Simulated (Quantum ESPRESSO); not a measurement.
# Bands by layer and vacuum level of the (100) face of bcc Na (8-atom slab), part 8 of 9

Aim: the bands that angle-resolved photoemission would see on the (100) face of bcc Na (8-atom slab), and the vacuum level.

Quantum ESPRESSO 7.5; DFT, PBEsol, plane waves, ultrasoft GBRV pseudopotentials, scalar-relativistic.

So far, work function, upper face (eV): step 4 (planar potential and vacuum level) 2.63; step 8 (before relaxation: planar potential) 2.63.

## Step 11: Other settings: self-consistent run

This step: DFT, PBEsol, plane waves, ultrasoft GBRV pseudopotentials, scalar-relativistic; changed: mixing_beta = 0.2, mixing_mode = "plain", ecutrho = 480.0 (Quantum ESPRESSO 7.5).

Some settings are changed to see whether the read-outs move.

scf.in reads:

```
&control
  calculation = 'scf'
  prefix = 'pes'
  outdir = './tmp'
  pseudo_dir = './pp'
  tprnfor = .true.
/
&system
  ibrav = 0
  nat = 8
  ntyp = 1
  ecutwfc = 40.0
  ecutrho = 480.0
  occupations = 'smearing'
  nbnd = 54
  smearing = 'fd'
  degauss = 0.00367
/
&electrons
  conv_thr = 4.8e-08
  mixing_beta = 0.2
  electron_maxstep = 120
  mixing_mode = 'plain'
  mixing_ndim = 4
/
ATOMIC_SPECIES
Na 22.9898 na_pbesol_v1.5.uspp.F.UPF
CELL_PARAMETERS angstrom
 4.281999840 0.000000000 0.000000000
 0.000000000 4.281999840 0.000000000
 0.000000000 0.000000000 27.987001080
ATOMIC_POSITIONS crystal
Na 1.000000000 1.000000000 0.765643860
Na 0.500000000 0.500000000 0.691231890
Na 1.000000000 1.000000000 0.615594820
Na 0.500000000 0.500000000 0.538249900
Na 1.000000000 1.000000000 0.461750100
Na 0.500000000 0.500000000 0.384405180
Na 1.000000000 1.000000000 0.308768110
Na 0.500000000 0.500000000 0.234356140
K_POINTS automatic
10 10 1 0 0 0
```

Launch:

```console
$ OMP_NUM_THREADS=1 mpirun -n 4 pw.x -nk 4 -in scf.in > scf.out
```

Output:

```text
[banner, memory and clock lines left out]
Program PWSCF v.7.5 starts

          URL

     Message from routine setup:
     using ibrav=0 with symmetry is DISCOURAGED, use correct ibrav instead

     G-vector sticks info

     bravais-lattice index     =            0
     lattice parameter (alat)  =       8.0918  a.u.
     unit-cell volume          =    3462.9503 (a.u.)^3
     number of atoms/cell      =            8
     number of atomic types    =            1
     number of electrons       =        72.00
     number of Kohn-Sham states=           54
     kinetic-energy cutoff     =      40.0000  Ry
     charge density cutoff     =     480.0000  Ry
     scf convergence threshold =      4.8E-08
     mixing beta               =       0.2000
     number of iterations used =            4  plain     mixing
     Exchange-correlation= SLA  PW   PSX  PSC
                           (   1   4  10   8   0   0   0)

     celldm(1)=   8.091807  celldm(2)=   0.000000  celldm(3)=   0.000000
     celldm(4)=   0.000000  celldm(5)=   0.000000  celldm(6)=   0.000000

     crystal axes: (cart. coord. in units of alat)
               a(1) = (   1.000000   0.000000   0.000000 )
               a(2) = (   0.000000   1.000000   0.000000 )
               a(3) = (   0.000000   0.000000   6.535965 )

     reciprocal axes: (cart. coord. in units 2 pi/alat)
               b(1) = (  1.000000  0.000000  0.000000 )
               b(2) = (  0.000000  1.000000  0.000000 )
               b(3) = (  0.000000  0.000000  0.153000 )

     PseudoPot. # 1 for Na read from file:
     ./pp/na_pbesol_v1.5.uspp.F.UPF
     Pseudo is Ultrasoft, Zval =  9.0
     Generated by new atomic code, or converted to UPF format
     Using radial grid of  819 points,  5 beta functions with:
                l(1) =   0
                l(2) =   0
                l(3) =   1
                l(4) =   1
                l(5) =   2
     Q(r) pseudized with  8 coefficients,  rinner =    1.250   1.250   1.250
                                                       1.250   1.250

     atomic species   valence    mass     pseudopotential
     Na                9.00    22.98980     Na( 1.00)

     16 Sym. Ops., with inversion, found ( 8 have fractional translation)

   Cartesian axes

     site n.     atom                  positions (alat units)
         1        Na     tau(   1) = (   1.0000000   1.0000000   5.0042215  )
         2        Na     tau(   2) = (   0.5000000   0.5000000   4.5178674  )
         3        Na     tau(   3) = (   1.0000000   1.0000000   4.0235062  )
         4        Na     tau(   4) = (   0.5000000   0.5000000   3.5179825  )
         5        Na     tau(   5) = (   1.0000000   1.0000000   3.0179825  )
         6        Na     tau(   6) = (   0.5000000   0.5000000   2.5124588  )
         7        Na     tau(   7) = (   1.0000000   1.0000000   2.0180976  )
         8        Na     tau(   8) = (   0.5000000   0.5000000   1.5317435  )

     number of k points=    21  Fermi-Dirac smearing, width (Ry)=  0.0037
                       cart. coord. in units 2pi/alat
        k(    1) = (   0.0000000   0.0000000   0.0000000), wk =   0.0200000
        k(    2) = (   0.0000000   0.1000000   0.0000000), wk =   0.0800000
        k(    3) = (   0.0000000   0.2000000   0.0000000), wk =   0.0800000
        k(    4) = (   0.0000000   0.3000000   0.0000000), wk =   0.0800000
        k(    5) = (   0.0000000   0.4000000   0.0000000), wk =   0.0800000
        k(    6) = (   0.0000000  -0.5000000   0.0000000), wk =   0.0400000
        k(    7) = (   0.1000000   0.1000000   0.0000000), wk =   0.0800000
        k(    8) = (   0.1000000   0.2000000   0.0000000), wk =   0.1600000
        k(    9) = (   0.1000000   0.3000000   0.0000000), wk =   0.1600000
        k(   10) = (   0.1000000   0.4000000   0.0000000), wk =   0.1600000
        k(   11) = (   0.1000000  -0.5000000   0.0000000), wk =   0.0800000
        k(   12) = (   0.2000000   0.2000000   0.0000000), wk =   0.0800000
        k(   13) = (   0.2000000   0.3000000   0.0000000), wk =   0.1600000
        k(   14) = (   0.2000000   0.4000000   0.0000000), wk =   0.1600000
        k(   15) = (   0.2000000  -0.5000000   0.0000000), wk =   0.0800000
        k(   16) = (   0.3000000   0.3000000   0.0000000), wk =   0.0800000
        k(   17) = (   0.3000000   0.4000000   0.0000000), wk =   0.1600000
        k(   18) = (   0.3000000  -0.5000000   0.0000000), wk =   0.0800000
        k(   19) = (   0.4000000   0.4000000   0.0000000), wk =   0.0800000
        k(   20) = (   0.4000000  -0.5000000   0.0000000), wk =   0.0800000
        k(   21) = (  -0.5000000  -0.5000000   0.0000000), wk =   0.0200000

     Dense  grid:   614829 G-vectors     FFT dimensions: (  60,  60, 375)

     Smooth grid:   118393 G-vectors     FFT dimensions: (  36,  36, 216)

     Initial potential from superposition of free atoms

     starting charge      71.9486, renormalised to      72.0000

     negative rho (up, down):  2.757E-03 0.000E+00
     Starting wfcs are   40 randomized atomic wfcs +   14 random wfcs

     per-process dynamical memory:   359.0 Mb

     Self-consistent Calculation

     iteration #  1     ecut=    40.00 Ry     beta= 0.20
     Davidson diagonalization with overlap
     ethr =  1.00E-02,  avg # of iterations =  8.0

     Threshold (ethr) on eigenvalues was too large:
     Diagonalizing with lowered threshold

     Davidson diagonalization with overlap
     ethr =  3.29E-04,  avg # of iterations =  5.3

     negative rho (up, down):  2.144E-03 0.000E+00

     total energy              =    -761.21420230 Ry
     estimated scf accuracy    <       0.23692615 Ry

     iteration #  2     ecut=    40.00 Ry     beta= 0.20
     Davidson diagonalization with overlap
     ethr =  3.29E-04,  avg # of iterations =  7.0

     negative rho (up, down):  1.485E-03 0.000E+00

     total energy              =    -761.19285655 Ry
     estimated scf accuracy    <       1.39089958 Ry

     iteration #  3     ecut=    40.00 Ry     beta= 0.20
     Davidson diagonalization with overlap
     ethr =  3.29E-04,  avg # of iterations =  4.0

     negative rho (up, down):  1.069E-03 0.000E+00

     total energy              =    -761.27092892 Ry
     estimated scf accuracy    <       0.02508389 Ry

     iteration #  4     ecut=    40.00 Ry     beta= 0.20
     Davidson diagonalization with overlap
     ethr =  3.48E-05,  avg # of iterations =  5.7

     negative rho (up, down):  7.243E-04 0.000E+00

     total energy              =    -761.27212920 Ry
     estimated scf accuracy    <       0.00342877 Ry

[...]
iteration # 15     ecut=    40.00 Ry     beta= 0.20
     Davidson diagonalization with overlap
     ethr =  2.37E-10,  avg # of iterations =  3.4

     total energy              =    -761.27223889 Ry
     estimated scf accuracy    <       0.00000007 Ry

     iteration # 16     ecut=    40.00 Ry     beta= 0.20
     Davidson diagonalization with overlap
     ethr =  1.00E-10,  avg # of iterations =  3.6

     total energy              =    -761.27225732 Ry
     estimated scf accuracy    <       0.00000019 Ry

     iteration # 17     ecut=    40.00 Ry     beta= 0.20
     Davidson diagonalization with overlap
     ethr =  1.00E-10,  avg # of iterations =  3.8

     negative rho (up, down):  4.908E-08 0.000E+00

     total energy              =    -761.27227224 Ry
     estimated scf accuracy    <       0.00000011 Ry

     iteration # 18     ecut=    40.00 Ry     beta= 0.20
     Davidson diagonalization with overlap
     ethr =  1.00E-10,  avg # of iterations =  3.4

     negative rho (up, down):  2.590E-07 0.000E+00

     total energy              =    -761.27228020 Ry
     estimated scf accuracy    <       0.00000007 Ry

     iteration # 19     ecut=    40.00 Ry     beta= 0.20
     Davidson diagonalization with overlap
     ethr =  9.34E-11,  avg # of iterations =  3.2

     negative rho (up, down):  7.192E-07 0.000E+00

     total energy              =    -761.27228407 Ry
     estimated scf accuracy    <       0.00000010 Ry

     iteration # 20     ecut=    40.00 Ry     beta= 0.20
     Davidson diagonalization with overlap
     ethr =  9.34E-11,  avg # of iterations =  2.8

     negative rho (up, down):  6.171E-06 0.000E+00

     End of self-consistent calculation

          k = 0.0000 0.0000 0.0000 ( 14823 PWs)   bands (ev):

   -53.3259 -53.3259 -52.9489 -52.9489 -52.9410 -52.9410 -52.9317 -52.9304
   -25.4165 -25.4165 -25.4004 -25.4004 -25.4004 -25.4004 -25.0384 -25.0382
   -25.0354 -25.0354 -25.0348 -25.0348 -25.0256 -25.0250 -25.0220 -25.0220
   -25.0211 -25.0211 -25.0187 -25.0167 -25.0167 -25.0084 -25.0075 -25.0075
    -3.1985  -2.9139  -2.3960  -1.6983  -0.8807  -0.0009   0.8551   1.7617
     2.1908   3.3434   3.3837   4.3702   4.6362   4.6429   4.6429   4.8881
     4.8881   4.9189   5.1421   5.2960   5.3522   5.3522

          k = 0.0000 0.1000 0.0000 ( 14771 PWs)   bands (ev):

   -53.3259 -53.3259 -52.9489 -52.9488 -52.9410 -52.9410 -52.9317 -52.9304
   -25.4164 -25.4164 -25.4008 -25.4008 -25.4004 -25.4004 -25.0388 -25.0382
   -25.0359 -25.0358 -25.0350 -25.0345 -25.0251 -25.0248 -25.0221 -25.0220
   -25.0218 -25.0212 -25.0183 -25.0172 -25.0167 -25.0081 -25.0078 -25.0077
    -3.1141  -2.8299  -2.3127  -1.6158  -0.7992   0.0791   0.9332   1.8368
     2.2674   3.1733   3.3608   3.5525   3.5985   4.0195   4.6902   4.7146
     4.8594   4.9597   5.3142   5.4239   5.4890   5.5235

          k = 0.0000 0.2000 0.0000 ( 14796 PWs)   bands (ev):

   -53.3259 -53.3259 -52.9488 -52.9488 -52.9410 -52.9410 -52.9316 -52.9305
   -25.4164 -25.4164 -25.4018 -25.4018 -25.4003 -25.4003 -25.0395 -25.0386
   -25.0380 -25.0375 -25.0340 -25.0336 -25.0251 -25.0237 -25.0233 -25.0222
   -25.0221 -25.0217 -25.0183 -25.0179 -25.0166 -25.0087 -25.0080 -25.0075
[...]
4.9299   5.0927   5.1098   5.1749   5.5620   5.6394

          k = 0.0000 0.3000 0.0000 ( 14782 PWs)   bands (ev):

[...]
4.1464   4.7684   5.2896   5.5255   5.5342   5.6492

          k = 0.0000 0.4000 0.0000 ( 14766 PWs)   bands (ev):

[...]
4.5880   4.6695   4.7108   5.1183   5.7949   6.0379

          k = 0.0000-0.5000 0.0000 ( 14740 PWs)   bands (ev):

[...]
4.2301   4.2301   5.3230   5.3230   5.4368   5.4368

          k = 0.1000 0.1000 0.0000 ( 14761 PWs)   bands (ev):

[...]
4.5269   4.5318   5.1901   5.3409   5.4819   5.5014

          k = 0.1000 0.2000 0.0000 ( 14779 PWs)   bands (ev):

[...]
4.1372   4.2852   4.5227   5.1363   5.2013   5.7173

          k = 0.1000 0.3000 0.0000 ( 14787 PWs)   bands (ev):

[...]
4.0987   4.4385   4.4965   4.8207   4.9065   5.5145

          k = 0.1000 0.4000 0.0000 ( 14762 PWs)   bands (ev):

[...]
4.4467   4.5924   4.7279   4.9972   5.0268   5.1835

          k = 0.1000-0.5000 0.0000 ( 14758 PWs)   bands (ev):

[...]
4.2999   4.2999   5.1441   5.1441   5.3184   5.3184

          k = 0.2000 0.2000 0.0000 ( 14771 PWs)   bands (ev):

[...]
4.0031   4.1829   4.2170   4.2558   4.9067   5.1703

          k = 0.2000 0.3000 0.0000 ( 14781 PWs)   bands (ev):

[...]
3.6499   4.1768   4.2648   4.4834   4.5702   4.9716

          k = 0.2000 0.4000 0.0000 ( 14789 PWs)   bands (ev):

[...]
3.9422   4.0260   4.1635   4.6956   4.7281   5.0180

          k = 0.2000-0.5000 0.0000 ( 14782 PWs)   bands (ev):

[...]
4.0938   4.0938   4.2390   4.2390   4.6604   4.6604

          k = 0.3000 0.3000 0.0000 ( 14802 PWs)   bands (ev):

[...]
3.4826   3.7106   4.0972   4.3889   4.6471   4.7280

          k = 0.3000 0.4000 0.0000 ( 14841 PWs)   bands (ev):

[...]
3.6225   3.6755   3.8391   3.8609   4.2691   4.3138

          k = 0.3000-0.5000 0.0000 ( 14846 PWs)   bands (ev):

[...]
3.5062   3.5062   3.7375   3.7375   4.2484   4.2484

          k = 0.4000 0.4000 0.0000 ( 14844 PWs)   bands (ev):

[...]
3.0197   3.3488   3.4779   3.4934   3.9206   4.1809

          k = 0.4000-0.5000 0.0000 ( 14840 PWs)   bands (ev):

[...]
0.1491   0.1491   0.4154   0.4154   0.9053   0.9053   1.5581   1.5581
     1.8026   1.8026   2.0617   2.0617   2.3583   2.3583   2.5287   2.5287
     3.1856   3.1856   3.3352   3.3352   4.0024   4.0024

          k =-0.5000-0.5000 0.0000 ( 14888 PWs)   bands (ev):

   -53.3258 -53.3258 -52.9486 -52.9486 -52.9409 -52.9409 -52.9309 -52.9309
   -25.4157 -25.4157 -25.4041 -25.4041 -25.4041 -25.4041 -25.0419 -25.0419
   -25.0408 -25.0408 -25.0340 -25.0340 -25.0264 -25.0264 -25.0262 -25.0262
   -25.0235 -25.0235 -25.0193 -25.0193 -25.0146 -25.0146 -25.0084 -25.0084
     0.6791   0.6791   0.9319   0.9319   1.1171   1.1171   1.3954   1.3954
     1.4076   1.4076   1.8933   1.8933   2.0671   2.0671   2.4978   2.4978
     2.8656   2.8656   3.4818   3.4818   3.7647   3.7647

     the Fermi energy is    -0.1449 ev

!    total energy              =    -761.27228894 Ry
     estimated scf accuracy    <       0.00000004 Ry
     smearing contrib. (-TS)   =      -0.00270094 Ry
     internal energy E=F+TS    =    -761.26958800 Ry

     The total energy is F=E-TS. E is the sum of the following terms:
     one-electron contribution =   -2082.78330320 Ry
     hartree contribution      =    1038.94990903 Ry
     xc contribution           =    -112.36320610 Ry
     ewald contribution        =     394.92701227 Ry

     convergence has been achieved in  20 iterations

     Forces acting on atoms (cartesian axes, Ry/au):

     atom    1 type  1   force =     0.00000000    0.00000000   -0.00097761
     atom    2 type  1   force =     0.00000000    0.00000000   -0.00068560
     atom    3 type  1   force =     0.00000000    0.00000000   -0.00074654
     atom    4 type  1   force =     0.00000000    0.00000000    0.00024715
     atom    5 type  1   force =     0.00000000    0.00000000   -0.00024715
     atom    6 type  1   force =     0.00000000    0.00000000    0.00074654
     atom    7 type  1   force =     0.00000000    0.00000000    0.00068560
     atom    8 type  1   force =     0.00000000    0.00000000    0.00097761

     Total force =     0.002022     Total SCF correction =     0.000434
     SCF correction compared to forces is large: reduce conv_thr to get better values

     XML data file, charge density, pseudopotentials, collected wavefunctions

                                        0.00s GPU  (     700 calls)
```

The job ended after 2.9 min (4 MPI ranks of Arm Neoverse V2, shared host).

This step gave:

```
free energy  : -10357.6371 eV
Fermi energy : -0.1449 eV
```

Against step 3 (now other density grid and other mixing), the free energy moves by -0.3 meV an atom.

## Step 12: Other settings: planar potential

pp.x writes the bare plus Hartree potential and average.x takes its planar mean, whose flat part in the vacuum is the vacuum level.

pp.in reads:

```
&inputpp
  prefix = 'pes'
  outdir = './tmp'
  filplot = 'v.dat'
  plot_num = 11
/
```

average.in reads:

```
1
v.dat
1.0
400
3
3.779
```

Launch:

```console
$ OMP_NUM_THREADS=1 pp.x -in pp.in > pp.out
$ OMP_NUM_THREADS=1 average.x < average.in > average.out
```

Output:

```text
[banner, memory and clock lines left out]
Program POST-PROC v.7.5 starts

          URL

     ./tmp/pes.save/

     IMPORTANT: XC functional enforced from input :
     Exchange-correlation= PBESOL
                           (   1   4  10   8   0   0   0)
     Any further DFT definition will be discarded
     Please, verify this is what you really want

     G-vector sticks info

     negative rho (up, down):  6.171E-06 0.000E+00

     Calling punch_plot, plot_num =  11
     Writing data to file  v.dat
     Message from routine chdens:
     namelist plot not found or invalid, exiting
```

Run time: 3.6 s. Hardware: 1 MPI rank.

Numbers from this step:

```
work function, upper face : 2.636 eV
work function, lower face : 2.636 eV
```

The planar mean, electrostatic potential oscillates, so the rows of the table below give means over windows of 2.1 Å about each position, cut where the curve ends. Its maxima inside the range that stand out by 2 % of the span (Å: eV): 6.6: 17.2, 8.7: 17.3, 10.8: 17.3, 12.9: 17.3, 15.0: 17.3, 17.2: 17.3, 19.3: 17.3, 21.4: 17.2. Its minima: 5.7: 0.935, 7.3: 0.665, 9.4: 0.713, 11.5: 0.806, 14.3: 0.787, 16.4: 0.806, 18.5: 0.713, 20.6: 0.665, 22.2: 0.935.

From the Fermi level. Planar mean, electrostatic potential against z; means over each step:

```tsv
z (Å)	planar mean, electrostatic potential (eV)
1.05	2.64
3.15	2.60
5.25	2.98
7.35	7.27
9.45	7.12
11.55	6.91
13.65	7.07
15.75	7.01
17.85	7.17
19.95	7.27
22.05	7.06
24.15	2.51
26.25	2.63
```

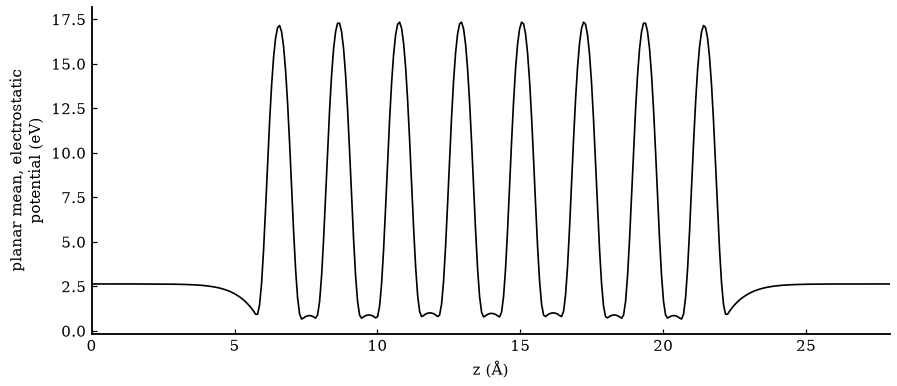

Planar mean, electrostatic potential against z.

[end of part 8 of 9]

[Logs are printed without paths, hosts, clocks, repeated set-up lines and the standing remarks that a program may print on its own settings, such as how far it seeks lower states.]

[Hosts, paths, dates, database ids (printed as entryN), source tags and the programs' standing remarks are cut or masked in the printed files.]

[Maps of the electrostatic potential energy from the unnamed code leave out the sawtooth potential of an applied field or a dipole correction, so their vacuum need not be flat; work functions include it.]
